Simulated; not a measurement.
# Grüneisen parameters and expansion of TlCl (Pm-3m), part 2 of 3

Wanted: mode Grüneisen parameters of TlCl and a free-energy fit over volumes.

DFT PBE, scalar-relativistic, plane waves, PAW.

So far. Step 2 (Probe on a coarse mesh): The start is under 1.3 GPa at this level and looks like an insulator or semiconductor on this mesh. Step 4 (Tight relaxation): The residual pressure is 2.7e-4 GPa, small enough for phonons.

The database entry behind the starting cell differs from later determinations by our own check (0.1 to 0.3 % short, probably kX units), so it need not match the best structure at ambient conditions.

## (5) Lattice dynamics at this volume, V/V0 1

Phonons at this volume give one point of F(V, T); meshes stay fixed along the series.

File input.yaml:

```yaml
crystal:
  lattice:
    - [3.8998365726, 0.0, 0.0]
    - [0.0, 3.8998365726, 0.0]
    - [0.0, 0.0, 3.8998365726]
  atoms:
    - { symbol: Tl, position: [0.0, 0.0, 0.0] }
    - { symbol: Cl, position: [0.5, 0.5, 0.5] }
kpoints:
  mp_grid: { grid: [8, 8, 8] }
hamiltonian:
  xc: pbe
scf:
  occupations: { method: fixed }
output:
  eigenvalues: true
phonons:
  method: dfpt
  dielectric: true
  rigid_motions: translations
  qmesh: [4, 4, 4]
  temperatures: { t_max: 1000, t_step: 50 }
  qpath:
    path:
      - [[0.0, 0.0, 0.0], [0.0, 0.5, 0.0], [0.5, 0.5, 0.0], [0.0, 0.0, 0.0], [0.5, 0.5, 0.5], [0.0, 0.5, 0.0]]
      - [[0.5, 0.5, 0.5], [0.5, 0.5, 0.0]]
    npoints: 10
```

The run is started by

```
$ dft run input.yaml --threads 2 --pin off --max-ram 5120MiB --backend cpu --events-out ev --progress --plain --runs-dir out
```

Numbers of over 12 decimals in the logs are rounded to 6 here.

Output:

```text
[...]
Crystal: 2 atoms, lattice volume = 59.312 Å³
Basis set: ecut = 420 eV, 1189 PW (Γ), exchange–correlation on 54×54×54 points (8 copies of the dense FFT grid, shifted against one another)
Bands: 14, of which v1, the nominal top of the filled ones, is band 10 counted from 1 (9 counted from 0)
Symmetry: 48 space group operations
k-points: 75 of 512 (irreducible under 8 space group operations, time reversal used)
[...]
SCF iter   1: F=—  HF=-12525.610732 eV  |F-HF|=—  |Δ(HF+E_count)|=         —  Δρ=5.09e-4  dr2=1.88e-4  ethr=1.77e-3  ⟨swp⟩=4.0  Hψ=4711  notcnv=0  defer=95
[...]
SCF iter  11: F=-12525.609849 eV  HF=-12525.609849 eV  |F-HF|=3.82e-11  |Δ(HF+E_count)|=   6.58e-9  Δρ=2.05e-7  dr2=4.84e-11  ethr=1.00e-12  ⟨swp⟩=6.2  Hψ=6875  notcnv=0
SCF 1 converged in 11 iterations: F = -12525.609849 eV  dr2 = 4.84e-11
[...]
DFPT response loops at Γ: preconditioner auto → none (the input reference at scf.mixing.eps_inf says where Resta's filter doesn't serve); β = 0.50; Broyden in place of MSR1
── the response to a field inside a basis, on 8×8×8 k-points: an SCF that follows is theirs, and a resumed run solves both again ──
Bands: 11, of which v1, the nominal top of the filled ones, is band 10 counted from 1 (9 counted from 0)
k-points: 20 of 512
[...]
Eigensolver: Dense (20 Hₖ)
SCF iter   1: F=—  HF=-12525.608614 eV  |F-HF|=—  |Δ(HF+E_count)|=         —  Δρ=6.90e-5  dr2=4.34e-7  ethr=1.00e-1
[...]
SCF iter   2: F=-12525.608615 eV  HF=-12525.608614 eV  |F-HF|=1.79e-7  |Δ(HF+E_count)|=   4.65e-7  Δρ=3.38e-5  dr2=9.94e-8  ethr=2.17e-9
SCF 1 converged in 2 iterations: F = -12525.608615 eV  dr2 = 9.94e-8
[...]
WARN: field response: ε∞ stands inside a basis, on 8×8×8 points; the force constants stand on the 8×8×8 k-mesh, whose period is 13.47 times the interband length at k = (0.0000, 0.0000, -0.5000), direct gap 2.198 eV, under 14: take them and everything formed from them as unconverged, and compare with a denser kpoints.mp_grid
NSCF: frozen V_eff on 35 k-points
[...]
DFPT response loops at q = (0, 0, 0.25) (fractional): preconditioner auto → Resta (q_TF=auto, 2.276 Å⁻¹)  ε∞=5.2 (no band partly filled); β = 1.00, the filter's whole step (`scf.mixing.beta` (0.50) is not read by the response loops at its default; to damp them type it under 1.00, their step now; it binds the ground state too); Broyden in place of MSR1
[...]
SCF converged after 11 iterations
Free energy (F): -12525.609849 eV
[...]
Internal energy: -12525.609849 eV  (E = F + TS)
E sigma→0 (E₀):  -12525.609849 eV
Fermi energy:    4.534566 eV
[...]
--- Band table (eV; the first three rows and the last of 75) ---
  k-point 0: bands = [... 6 lower, 0.1004, 3.2334, 3.2334, 3.2334, 12.1615, 12.1615, 12.1615, 12.4510]
  k-point 1: bands = [... 6 lower, -0.0085, 3.2865, 3.2865, 3.3341, 10.7051, 12.0033, 12.0033, 12.5485]
  k-point 2: bands = [... 6 lower, -0.2651, 3.4190, 3.4190, 3.6524, 8.9468, 11.6176, 11.6176, 12.8274]
  k-point 74: bands = [... 6 lower, 2.3263, 2.7621, 2.7621, 2.7621, 7.2523, 7.2523, 7.2523, 17.0990]
--- Phonons (Γ-DFPT): 2 representative perturbations + reference, on 75 of 512 k-points (Σ response iterations 6) ---
  k mesh reduced under 8 symmetry operations, with k and −k counted as one. Each operation leaves every solved perturbation unchanged. A smaller set is not considered because the run solves the response to a homogeneous field
  ASR residual: 2.857e-4 → 0.000e0 eV/Å²; symmetrization residual: 7.045e-6 eV/Å²
  ASR residual per site (eV/Å²): 2.72e-5 2.86e-4
  Γ frequencies (cm⁻¹): 0.00 0.00 0.00 18.67 18.67 18.67
  ε∞ (high-frequency dielectric tensor):
        5.050426     0.000000     0.000000
        0.000000     5.050426     0.000000
        0.000000     0.000000     5.050426
  ε⁰ (static dielectric tensor: ions relaxed, cell fixed):
      315.258386    -0.000000     0.000000
       -0.000000   315.258386    -0.000000
        0.000000    -0.000000   315.258386
  ε⁰ − ε∞ (ionic part):
      310.207960    -0.000000     0.000000
       -0.000000   310.207960    -0.000000
        0.000000    -0.000000   310.207960
  softest optical mode at Γ: 18.67 cm⁻¹; the repairs (sum rule, projections) moved no ω² at Γ by more than (1.59 cm⁻¹)²
  Born effective charges Z* (e; rows j = field, columns β = displacement):
    site 0:
         1.98423   -0.00000    0.00000
        -0.00000    1.98423    0.00000
         0.00000   -0.00000    1.98423
    site 1:
        -1.98423    0.00000    0.00000
         0.00000   -1.98423    0.00000
         0.00000    0.00000   -1.98423
  Z* charge neutrality: 1.946e-3 e pre-enforcement
  solved inside a basis spanned on kpoints, on 8×8×8 k-points, its susceptibility summed on 12×12×12: ε∞ is read to err by 1.5e-2, Z* by 1.5e-2 e (field_mesh: kpoints solves on kpoints); Z* is corrected for what the basis lacks
  optical modes at Γ without the LO–TO term, one row a degenerate level:
      ω (cm⁻¹)  modes    IR ((D/Å)²/amu)
         18.67      3             9.0202
  optical modes at Γ + LO–TO along q̂ = [1.0000, 0.0000, 0.0000]:
      ω (cm⁻¹)  modes    IR ((D/Å)²/amu)
         18.67      2             6.0134
        147.50      1             3.0067
  optical modes at Γ + LO–TO along q̂ = [0.0000, 1.0000, 0.0000]:
      ω (cm⁻¹)  modes    IR ((D/Å)²/amu)
         18.67      2             6.0134
        147.50      1             3.0067
  optical modes at Γ + LO–TO along q̂ = [0.0000, 0.0000, 1.0000]:
      ω (cm⁻¹)  modes    IR ((D/Å)²/amu)
         18.67      2             6.0134
        147.50      1             3.0067
--- Phonons (arbitrary-q DFPT): 10 irreducible q on the 4×4×4 mesh ---
  q = [0.0000, 0.0000, 0.0000] (star 1, of the zone-centre solve; hermiticity 3.61e-4, symmetrization 2.33e-11): -0.00 0.00 0.00 18.67 18.67 18.67
  q = [0.0000, 0.0000, 0.2500] (star 6, 4 solved perturbations in 640 linear systems a pass and spin channel, the states on 200 of 512 k-point pairs; hermiticity 5.57e-6, symmetrization 4.68e-12): 0.81 0.81 46.44 49.20 49.20 150.72
[...]
q = [0.0000, 0.2500, -0.5000] (star 12, 6 solved perturbations on 200 of 512 k-point pairs; hermiticity 2.74e-6, symmetrization 1.39e-13): -12.39 28.57 54.65 56.75 75.24 122.77
[...]
sum rule: each row above includes the acoustic sum rule's correction from the zone centre's row sums; it moved no ω² by more than (1.48 cm⁻¹)²
  mesh force constants: q→R imaginary residual 4.42e-21; ASR residual 2.857e-4 → 0.000e0 eV/Å²; symmetrization residual 4.441e-16 eV/Å²
  interpolated dispersion: 63 rows × 6 modes
  density of states and harmonic sums: on the 16×16×16 q-mesh, interpolated from the force constants of a 4×4×4 supercell (with the dipole–dipole term)
  largest difference from the sums on the solved wave vectors: F 6.30e-2 eV, S 8.41e-5 and C_V 2.11e-5 eV/K
  zero-point energy: 0.021600 eV/cell   skipped modes (ω ≤ 0): 62, of them read as no rigid motion or as one in doubt: 59 (3.171e-1 modes/cell left out, lowest -16.37 cm⁻¹)   left out of the sums: 5.30e-2 of the cell's modes: C_V's classical limit lies that fraction below 3 k_B per atom; for a crystal, a wire or a layer, F and S can be off by more, and a phonons.interpolated_qmesh denser along its periods is the remedy for the sampling
```

Run time: 3.2 min. Hardware: 2 threads of Arm Neoverse V2, shared host; peak memory 0.87 GiB.

Numbers from this step:

```
Γ frequencies                : 0, 0, 0, 18.67, 18.67, 18.67 cm⁻¹ (negative: imaginary)
lowest frequency on the path : -16.37 cm⁻¹
point group                  : m-3m
highest frequency            : 152.8 cm⁻¹
```

LO-TO term included. Phonon branches along the path, in cm⁻¹:

```
    point  branch 1  branch 2  branch 3  branch 4  branch 5  branch 6
        Γ         0         0         0        19        19       148
        X        -6        -6        65        67        67       153
        M       -16        41        41        44        78        78
        Γ         0         0         0        19        19       148
        R        39        39        39       119       119       119
        X        -6        -6        65        67        67       153
jump to R        39        39        39       119       119       119
        M       -16        41        41        44        78        78
```

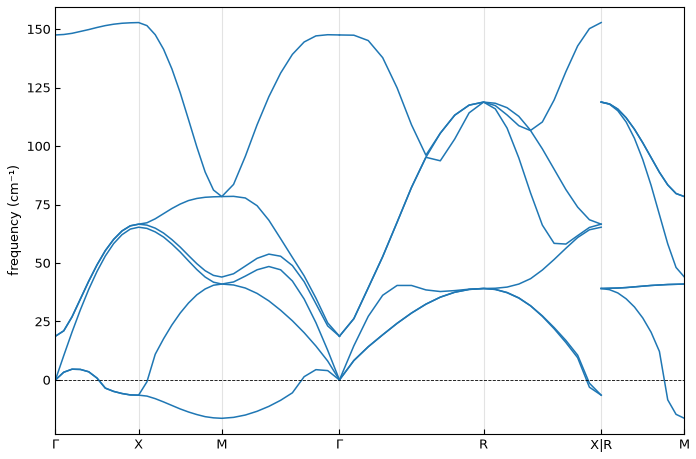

Phonon branches along the path.

The phonon density of states has structure finer than the step of the table below, so its rows give means over 10 cm⁻¹, whole bins alone (the curve runs from -17 to 153 cm⁻¹). Peaks (cm⁻¹: height): 39.0: 0.0898, 59.0: 0.0972, 107.0: 0.0449.

Tetrahedra on 16 16 16, mean over bins of 2 cm⁻¹. Phonon density of states against wavenumber; means over each step:

```
wavenumber (cm⁻¹)  phonon density of states (1/cm⁻¹/cell)
              -10                                  0.0190
                0                                  0.0234
               10                                  0.0338
               20                                  0.0443
               30                                  0.0556
               40                                  0.0761
               50                                  0.0652
               60                                  0.0707
               70                                  0.0348
               80                                  0.0349
               90                                  0.0242
              100                                  0.0262
              110                                  0.0336
              120                                  0.0162
              130                                  0.0143
              140                                  0.0163
```

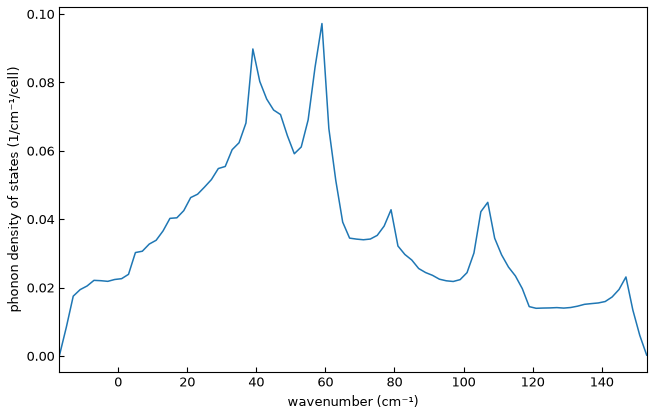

Phonon density of states against wavenumber.

The modes has structure finer than the step of the table below, so its rows give means over 10 cm⁻¹, whole bins alone (the curve runs from -26.2 to 167 cm⁻¹). Peaks (cm⁻¹: height): Cl 57.8: 0.0615, 77.2: 0.0413, 105.2: 0.0455, 133.2: 0.0177, 141.7: 0.0196; Tl -8.0: 0.0283, 39.5: 0.0809.

Phonopy on the run's constants, 15x15x15 mesh, Gaussian sigma 2.0 cm⁻¹. The modes by wavenumber; means over each step; values in 1/cm⁻¹/cell:

```
wavenumber (cm⁻¹)       Cl       Tl
              -20        0  0.00213
              -10   7.2e-6   0.0234
                0   5.4e-5   0.0151
               10   1.5e-4   0.0357
               20   6.9e-4   0.0441
               30  0.00274   0.0524
               40  0.00801   0.0690
               50   0.0276   0.0389
               60   0.0523   0.0159
               70   0.0338   9.6e-4
               80   0.0346   1.3e-4
               90   0.0250   5.6e-5
              100   0.0271   5.1e-5
              110   0.0312   1.3e-4
              120   0.0170   2.1e-4
              130   0.0145   3.7e-4
              140   0.0150   7.2e-4
              150   0.0102   6.6e-4
              160   8.4e-5   9.5e-7
```

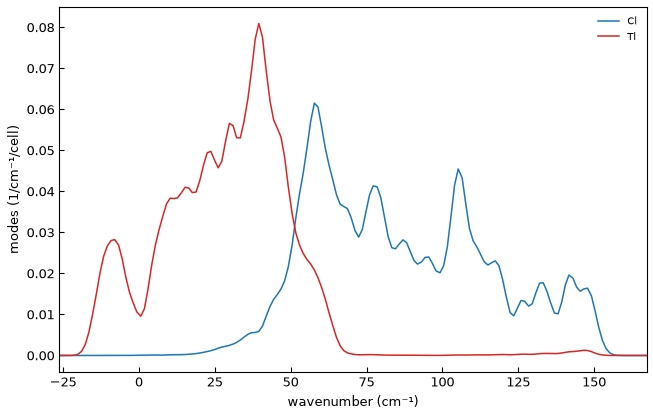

Modes against wavenumber.

Born charge (rows field, columns displacement) (e), principal values of the symmetric part by kind of site:

```
atom  atoms with these values    low  middle   high   mean
 Tl1                        1   1.98    1.98   1.98   1.98
 Cl2                        1  -1.98   -1.98  -1.98  -1.98
```

In full for Tl1:

```
1.98 0.00 0.00
0.00 1.98 0.00
0.00 0.00 1.98
```

ε∞:

```
5.05 0.00 0.00
0.00 5.05 0.00
0.00 0.00 5.05
```

No LO-TO term. The modes at Γ (shares of kinetic energy by element, %):

```
mode  frequency (cm⁻¹)  symmetry  Tl %  Cl %
   1               0.0       T1u    85    15
   2               0.0       T1u    85    15
   3               0.0       T1u    85    15
   4              18.7       T1u    15    85
   5              18.7       T1u    15    85
   6              18.7       T1u    15    85
```

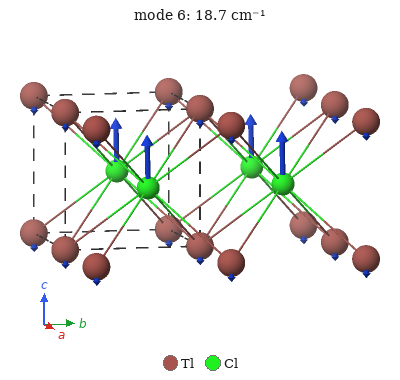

Displacement patterns of mode 6 at Γ; arrows are exaggerated. 2×2×1 cells are drawn. Some periodic images of atoms are drawn too.

The lowest solved frequency is -16.4 cm⁻¹, so the cell is unstable here and gives no valid free energy.

## (6) A cell at another volume, V/V0 1.015

Symmetry fixes every atom, so a single point at the scaled cell gives the energy and pressure of this member.

The cell differs from the one that the last finished run ended in (a 3.900 → 3.919 Å, b 3.900 → 3.919 Å, c 3.900 → 3.919 Å).

input.yaml, the sections that differ from step 5:

```yaml
crystal:
  lattice:
    - [3.919239064, 0.0, 0.0]
    - [0.0, 3.919239064, 0.0]
    - [0.0, 0.0, 3.919239064]
  atoms:
    - { symbol: Tl, position: [0.0, 0.0, 0.0] }
    - { symbol: Cl, position: [0.5, 0.5, 0.5] }
output:
  forces: true
  stress: true
  eigenvalues: true
  write_density: true
  write_potential: true
  elf: true
  volumetric_format: npy
# kpoints, hamiltonian, scf: as in step 5
# phonons: removed
```

Output:

```text
[...]
Crystal: 2 atoms, lattice volume = 60.201 Å³
Basis set: ecut = 420 eV, 1189 PW (Γ), exchange–correlation on 54×54×54 points (8 copies of the dense FFT grid, shifted against one another)
Bands: 14, of which v1, the nominal top of the filled ones, is band 10 counted from 1 (9 counted from 0)
Symmetry: 48 space group operations
[...]
k-points: 35 of 512
[...]
SCF iter   1: F=—  HF=-12525.609874 eV  |F-HF|=—  |Δ(HF+E_count)|=         —  Δρ=5.30e-4  dr2=2.32e-4  ethr=1.77e-3  ⟨swp⟩=4.0  Hψ=2175  notcnv=0  defer=45
[...]
SCF iter  10: F=-12525.608961 eV  HF=-12525.608961 eV  |F-HF|=2.44e-10  |Δ(HF+E_count)|=   3.55e-8  Δρ=5.99e-7  dr2=3.49e-10  ethr=5.00e-10  ⟨swp⟩=7.9  Hψ=2578  notcnv=0
SCF 1 converged in 10 iterations: F = -12525.608961 eV  dr2 = 3.49e-10
[...]
SCF converged after 10 iterations
Free energy (F): -12525.608961 eV
[...]
Internal energy: -12525.608961 eV  (E = F + TS)
E sigma→0 (E₀):  -12525.608961 eV
Fermi energy:    4.344683 eV
[...]
--- Stress (GPa, compression-positive) ---
       -0.316659       0.000000       0.000000
        0.000000      -0.316659       0.000000
        0.000000       0.000000      -0.316659
  P = ⅓ Tr σ = -0.3167 GPa (-3.167 kbar)
--- Band table (eV; the first three rows and the last of 35) ---
  k-point 0: bands = [... 6 lower, -0.0572, 3.1076, 3.1076, 3.1076, 11.9154, 11.9154, 11.9154, 12.2940]
  k-point 1: bands = [... 6 lower, -0.1573, 3.1590, 3.1590, 3.2009, 10.4915, 11.7650, 11.7650, 12.3925]
  k-point 2: bands = [... 6 lower, -0.3954, 3.2873, 3.2873, 3.5019, 8.7487, 11.3972, 11.3972, 12.6745]
  k-point 34: bands = [... 6 lower, 2.1173, 2.6423, 2.6423, 2.6423, 7.1114, 7.1114, 7.1114, 16.8312]
```

Elapsed: 2.3 s, on 2 threads; peak memory 0.32 GiB.

Numbers from this step:

| Quantity | Value |
| --- | --- |
| pressure | -0.3167 GPa |
| gap on the k-mesh | 2.231 eV |
| volume per atom | 30.10 Å³ |

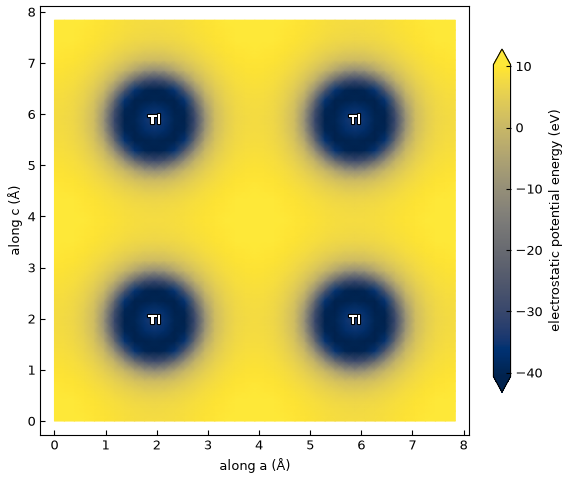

Electrostatic potential energy in the ac plane at fractional y = 0.000, with atoms of Tl within 0.2 Å of it. With pseudopotentials it is smooth inside the atoms' cores, unlike the true potential. The map starts off the cell's origin, so that atoms lie inside it.

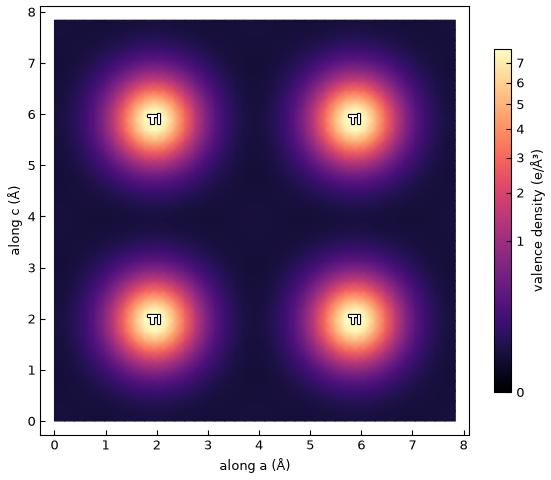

Valence density in the ac plane at fractional y = 0.000, with atoms of Tl within 0.2 Å of it. It is the smooth field of the valence electrons, not physical close to the nuclei. The map starts off the cell's origin, so that atoms lie inside it. The colour scale is stretched toward low values.

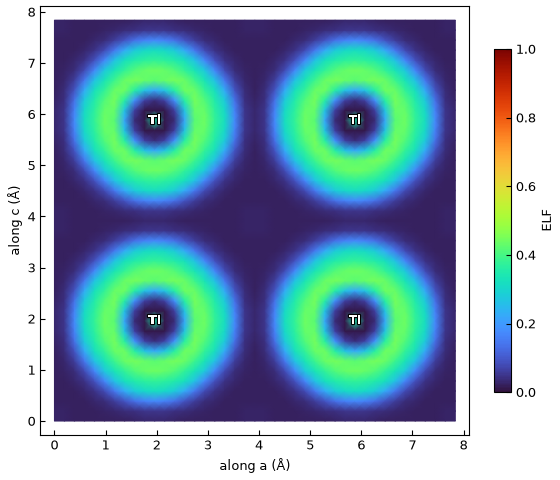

ELF in the ac plane at fractional y = 0.000, with atoms of Tl within 0.2 Å of it. It is the smooth field of the valence electrons, not physical close to the nuclei. The map starts off the cell's origin, so that atoms lie inside it.

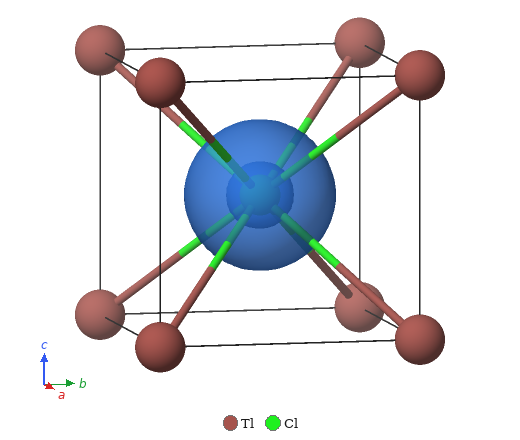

Surface of ELF = 0.79.

At this level the gap is 2.23 eV on the k-mesh of the self-consistent run, which can miss the band edges.

## (7) Phonons, V/V0 1.015

The same q-mesh and k-mesh are kept at every volume, so that much of their error can cancel in the differences.

input.yaml, the sections that differ from step 6:

```yaml
output:
  eigenvalues: true
phonons:
  method: dfpt
  dielectric: true
  rigid_motions: translations
  qmesh: [4, 4, 4]
  temperatures: { t_max: 1000, t_step: 50 }
  qpath:
    path:
      - [[0.0, 0.0, 0.0], [0.0, 0.5, 0.0], [0.5, 0.5, 0.0], [0.0, 0.0, 0.0], [0.5, 0.5, 0.5], [0.0, 0.5, 0.0]]
      - [[0.5, 0.5, 0.5], [0.5, 0.5, 0.0]]
    npoints: 10
# crystal, kpoints, hamiltonian, scf: as in step 6
```

Output:

```text
[...]
Crystal: 2 atoms, lattice volume = 60.201 Å³
Basis set: ecut = 420 eV, 1189 PW (Γ), exchange–correlation on 54×54×54 points (8 copies of the dense FFT grid, shifted against one another)
Bands: 14, of which v1, the nominal top of the filled ones, is band 10 counted from 1 (9 counted from 0)
Symmetry: 48 space group operations
k-points: 75 of 512 (irreducible under 8 space group operations, time reversal used)
[...]
optical modes at Γ + LO–TO along q̂ = [0.0000, 1.0000, 0.0000]:
      ω (cm⁻¹)  modes    IR ((D/Å)²/amu)
        -12.39      2             5.9279
        144.73      1             2.9639
  optical modes at Γ + LO–TO along q̂ = [0.0000, 0.0000, 1.0000]:
      ω (cm⁻¹)  modes    IR ((D/Å)²/amu)
        -12.39      2             5.9279
        144.73      1             2.9639
--- Phonons (arbitrary-q DFPT): 10 irreducible q on the 4×4×4 mesh ---
[...]
interpolated dispersion: 63 rows × 6 modes
[...]
[key lines of the parts left out:]
SCF converged after 11 iterations
Free energy (F): -12525.608961 eV
Fermi energy:    4.344675 eV
```

Run time: 3.3 min. Hardware: 2 threads; peak memory 0.82 GiB.

The lowest solved frequency is -18.1 cm⁻¹, so the cell is unstable here and gives no valid free energy.

## (8) Single point at a scaled cell, V/V0 0.985

Symmetry fixes every atom, so a single point at the scaled cell gives the energy and pressure of this member.

The cell differs from the one that the last finished run ended in (a 3.919 → 3.880 Å, b 3.919 → 3.880 Å, c 3.919 → 3.880 Å).

input.yaml, the sections that differ from step 7:

```yaml
crystal:
  lattice:
    - [3.8802390731, 0.0, 0.0]
    - [0.0, 3.8802390731, 0.0]
    - [0.0, 0.0, 3.8802390731]
  atoms:
    - { symbol: Tl, position: [0.0, 0.0, 0.0] }
    - { symbol: Cl, position: [0.5, 0.5, 0.5] }
output:
  forces: true
  stress: true
  eigenvalues: true
# kpoints, hamiltonian, scf: as in step 7
# phonons: removed
```

Output:

```text
[...]
Crystal: 2 atoms, lattice volume = 58.422 Å³
Basis set: ecut = 420 eV, 1189 PW (Γ), exchange–correlation on 54×54×54 points (8 copies of the dense FFT grid, shifted against one another)
Bands: 14, of which v1, the nominal top of the filled ones, is band 10 counted from 1 (9 counted from 0)
Symmetry: 48 space group operations
[...]
k-points: 35 of 512
[...]
P = ⅓ Tr σ = 0.3477 GPa (3.477 kbar)
--- Band table (eV; the first three rows and the last of 35) ---
  k-point 0: bands = [... 6 lower, 0.2632, 3.3634, 3.3634, 3.3634, 12.4152, 12.4152, 12.4152, 12.6125]
  k-point 1: bands = [... 6 lower, 0.1448, 3.4182, 3.4182, 3.4720, 10.9246, 12.2486, 12.2486, 12.7090]
  k-point 2: bands = [... 6 lower, -0.1314, 3.5552, 3.5552, 3.8084, 9.1513, 11.8441, 11.8441, 12.9845]
  k-point 34: bands = [... 6 lower, 2.5415, 2.8863, 2.8863, 2.8863, 7.3971, 7.3971, 7.3971, 17.3747]
[key lines of the parts left out:]
SCF converged after 10 iterations
Free energy (F): -12525.608892 eV
Fermi energy:    4.731422 eV
```

Wall time 0.94 s (2 threads); peak memory 0.3 GiB; 1.7 s of CPU time.

The run ends at a pressure of 0.35 GPa.

(Part 2 of 3 ends here.)

[Logs are printed without paths, hosts, clocks, repeated set-up lines and the standing remarks that a program may print on its own settings, such as how far it seeks lower states.]

[Hosts, paths, dates, database ids (printed as entryN), source tags and the programs' standing remarks are cut or masked in the printed files.]

[A step with changed settings may run another functional than the one named; its input shows which.]

[Of the runs on displaced cells, only some may be shown.]
